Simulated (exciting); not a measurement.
Two BSE runs for the Bi L₃ edge of Bi2O3, space group P-3m1. Run A: exciting, all-electron LAPW+lo, LDA, exchange and screened direct term (singlet BSE), 4×4×3 shifted k points, 27 conduction bands, |G+q| up to 3 bohr⁻¹ (2 in the exchange term), full RPA screening with nempty = 54, Lorentzian half width 2.99 eV. Run B differs in one setting: k mesh, kernel cutoff, basis, band set, screening or width.

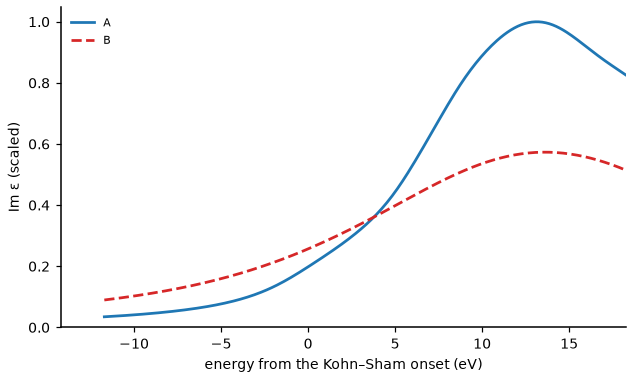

Energy from the Kohn–Sham onset, core level to the lowest empty state found on the meshes used; one zero for both, scaled to A's maximum.

**Question.** Which is the likeliest?

The half width (eV) from 2.99 to 8.97. The spectrum differs from run A by 39 % r.m.s. The highest maximum lies at 13.7 eV (0.57), against 13.1 eV (1.00). Only the width of each line changes; the area stays. A table step wider than the lines misses their tops. Other settings could leave a like mark; this is the change that was made.

Measured cost of this study's runs, whether or not they are used above (exciting, LDA, LAPW, Bi2O3, 5 atoms, k-mesh 4×4×3), on shared hosts:

| run | empty bands | hardware | runs | wall time |
| --- | --- | --- | --- | --- |
| SCF | – | 2 MPI ranks of Arm Neoverse V1 | 2 | 44 to 50 s each |
| core-level BSE | 27 | 2 MPI ranks of Arm Neoverse V1 | 1 | 33 min |
| core-level BSE, from stored matrix elements | 27 | 2 threads of Arm Neoverse V1 | 1 | 1.9 min |

Each time is that of one step. Some steps read the files of earlier runs, which need not all be listed here.

[Hosts, paths, dates, database ids (printed as entryN), source tags and the programs' standing remarks are cut or masked in the printed files.]
